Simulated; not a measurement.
# Bands of MoS₂ along high-symmetry lines

Two layers of MoS₂, a = 3.152 Å in the plane. The bands below were taken from a PBE calculation with spin–orbit coupling by the program (a plane-wave cutoff of 420 eV and 12 × 12 × 1 k-points). Dots are the computed points. Zero is the top of the valence band.

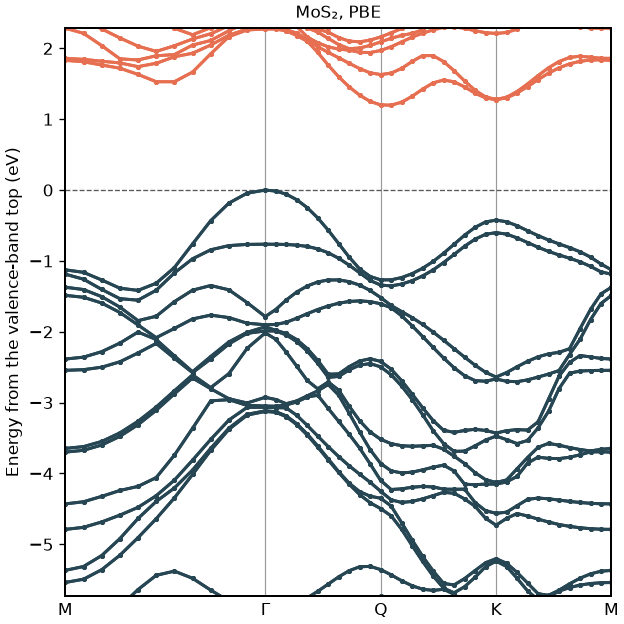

## Read from the plot

1. Where on the path is the highest filled state?
2. Where does the lowest empty state lie?
3. Is the gap on this path direct, and how large is it?

## Answers

1. At Γ.
2. Between Q and K (about 9 % of the way from Q).
3. Indirect, 1.20 eV; the smallest vertical gap is 1.70 eV.

Gaps from PBE tend to fall short of measured ones, often by a third or more.

Run time: 63 s on 4 threads of Arm Neoverse V2, shared host (SCF, fields at the nuclei and bands, PBE+D3(BJ), spin-orbit, MoS2, 6 atoms, k-mesh 12×12×1, cutoff 420 eV).
